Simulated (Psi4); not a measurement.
# HI (hydrogen iodide): TPSSh/def2-TZVPPD (core potential)

What is the vertical electron affinity of HI (hydrogen iodide) at TPSSh/def2-TZVPPD (core potential)? 

The calculation is run with Psi4 1.11.

3 further runs of the same task are left out: 2 that didn't finish, 1 set aside as unsound or not needed.

**The experiment to reproduce.**

NIST CCCBDB quotes, for the gas: dipole moment 0.45 D.

How close the calculation comes is told below.

## 1. The system as given

The species is HI (2 atoms), meant as a singlet with charge 0. As SMILES, `I`. The coordinates come from a PBE0-D4/def2-TZVP relaxation.

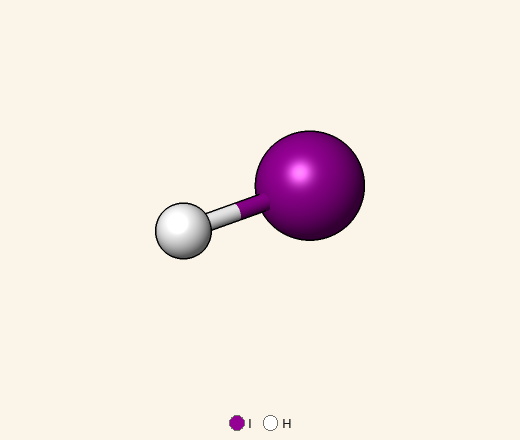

The structure, seen from a chosen angle (iodine purple, hydrogen white).

## 2. Energy and forces at TPSSh/def2-TZVPPD (core potential)

The input, hi.inp:

```
memory 1.6 GB

molecule {
  0 1
  I     -0.683900     0.245800    -0.346200
  H      0.683900    -0.245800     0.346200
  symmetry c1
}

set globals {
  basis                def2-TZVPPD
  reference            rks
  puream               true
  e_convergence        1e-09
  d_convergence        1e-08
  scf_type             pk
  dft_radial_points    99
  dft_spherical_points 590
}

E, wfn = gradient("tpssh", return_wfn=True)
oeprop(wfn, "WIBERG_LOWDIN_INDICES", "MAYER_INDICES", "DIPOLE", title="TPSSH")
```

Run with:

```console
psi4 -i hi.inp -o hi.out -n 1
```

hi.out, cut to the lines that bear on the results:

```text
[...]
    !!!  WARNING: ECP capability is in beta. Please check occupations closely.  !!!
[...]
  Running in c1 symmetry.
[...]
  Nuclear repulsion =    8.217251164594737
[...]
  Multiplicity = 1
[...]
  Nalpha       = 13
  Nbeta        = 13
[...]
    Number of basis functions: 76
[...]
   @RKS iter   1:  -297.77859287588717   -1.80373e+00   1.30864e-02 DIIS/ADIIS
[...]
   @RKS iter  11:  -298.21828574339366    0.00000e+00   4.48198e-10 DIIS
[...]
    Orbital Energies [Eh]
    ---------------------
    Doubly Occupied:
       1A     -6.771844     2A     -4.809492     3A     -4.797492
       4A     -4.797492     5A     -1.883074     6A     -1.878721
       7A     -1.878721     8A     -1.868564     9A     -1.868564
      10A     -0.693964    11A     -0.400743    12A     -0.270159
      13A     -0.270159
[...]
  @RKS Final Energy:  -298.21828574339366
   => Energetics <=
    Nuclear Repulsion Energy =              8.2172511645947370
    One-Electron Energy =                -534.6812567441194233
    Two-Electron Energy =                 248.5657581567250531
    DFT Exchange-Correlation Energy =     -20.3200383205939694
    Empirical Dispersion Energy =           0.0000000000000000
    VV10 Nonlocal Energy =                  0.0000000000000000
    Total Energy =                       -298.2182857433936647
[...]
  -Total Gradient:
     Atom            X                  Y                   Z
    ------   -----------------  -----------------  -----------------
       1       -0.000000000233    -0.000000000162     0.001004113647
       2        0.000000000233     0.000000000162    -0.001018332822
[...]
 Multipole Moments:
 ------------------------------------------------------------------------------------
     Multipole            Electronic (a.u.)      Nuclear  (a.u.)        Total (a.u.)
 ------------------------------------------------------------------------------------
 L = 1.  Multiply by 2.5417464519 to convert [e a0] to [Debye]
 Dipole X            :         -0.0000000           -0.0000000           -0.0000000
 Dipole Y            :         -0.0000000           -0.0000000           -0.0000000
 Dipole Z            :         -2.2525812            2.4191337            0.1665525
 Magnitude           :                                                    0.1665525
[...]
```

Wall time 9.9 s (1 thread of Intel Xeon 6975P-C (Granite Rapids), shared host); peak memory 0.83 GiB.

## 3. The doublet anion: a single-point energy at UTPSSh/def2-TZVPPD (core potential)

The input, job.inp:

```
memory 1600 MB

molecule {
  -1 2
  I     -1.29238370     0.46449468    -0.65422318
  H      1.29238370    -0.46449468     0.65422318
  units au
  symmetry c1
  no_reorient
  no_com
}

set reference uks
set puream true
set e_convergence 1e-09
set d_convergence 1e-08
set scf_type pk
set dft_radial_points 99
set dft_spherical_points 590
set maxiter 200

energy_value, wavefunction = energy("tpssh/def2-TZVPPD", return_wfn=True)
oeprop(wavefunction, "QUADRUPOLE", "LOWDIN_CHARGES", "DIPOLE")
```

Run with:

```console
psi4 -i job.inp -o job.out -n 1
```

job.out, cut to the lines that bear on the results:

```text
[...]
    !!!  WARNING: ECP capability is in beta. Please check occupations closely.  !!!
[...]
  Running in c1 symmetry.
[...]
  Nuclear repulsion =    8.217251165212909
[...]
  Multiplicity = 2
[...]
  Nalpha       = 14
  Nbeta        = 13
[...]
    Number of basis functions: 76
[...]
   @UKS iter   1:  -297.54753622389887   -1.60163e+00   1.46788e-02 ADIIS/DIIS
[...]
   @UKS iter  15:  -298.19013737798946   -1.27955e-10   9.76561e-09 DIIS
[...]
   @S^2 Observed:                7.530667558E-01
[...]
  @UKS Final Energy:  -298.19013737798946
   => Energetics <=
    Nuclear Repulsion Energy =              8.2172511652129092
    One-Electron Energy =                -540.1980939159318496
    Two-Electron Energy =                 254.2687054752673816
    DFT Exchange-Correlation Energy =     -20.4780001025379370
    Empirical Dispersion Energy =           0.0000000000000000
    VV10 Nonlocal Energy =                  0.0000000000000000
    Total Energy =                       -298.1901373779894584
[...]
 Multipole Moments:
 ------------------------------------------------------------------------------------
     Multipole            Electronic (a.u.)      Nuclear  (a.u.)        Total (a.u.)
 ------------------------------------------------------------------------------------
 L = 1.  Multiply by 2.5417464519 to convert [e a0] to [Debye]
 Dipole X            :         32.8695830          -31.0172088            1.8523742
 Dipole Y            :        -11.8136314           11.1478723           -0.6657591
 Dipole Z            :         16.6390558          -15.7013563            0.9376995
 Magnitude           :                                                    2.1803223
 L = 2.  Multiply by 1.3450342976 to convert [e a0^2] to [Debye ang]
 Quadrupole XX       :        -80.7458825           43.4266463          -37.3192362
 Quadrupole XY       :         19.4054034          -15.6079392            3.7974642
[...]
```

Wall time 13 s (1 thread of Intel Xeon 6975P-C (Granite Rapids), shared host); peak memory 0.83 GiB.

## 4. Results

At TPSSh/def2-TZVPPD (core potential):

| quantity | value |
| --- | --- |
| singlet HI: total energy | -298.21829 Eh |
| singlet HI: dipole moment | 0.42 D |
| singlet HI: HOMO energy | -7.35 eV |
| singlet HI: LUMO energy | -1.32 eV |
| singlet HI: HOMO–LUMO gap | 6.03 eV |
| singlet HI: largest force on an atom | 0.052 eV/Å |
| doublet anion: total energy | -298.19014 Eh |
| doublet anion: HOMO energy (highest over α and β) | 2.66 eV |
| doublet anion: LUMO energy (lowest over α and β) | 3.37 eV |
| doublet anion: ⟨S²⟩ | 0.753 |
| vertical electron affinity (to the doublet anion) | -0.766 eV |

**Reading.** The anion lies 0.77 eV (17.7 kcal/mol) above the neutral: the electron isn't bound at this level, and such a value depends on the basis. At TPSSh/def2-TZVPPD: The measured dipole moment is 0.45 D (NIST CCCBDB); the computed value is 0.03 D (6 %) too low. The HOMO (doublet anion) lies at positive energy, 2.66 eV; only total energies tell whether the electron is bound.
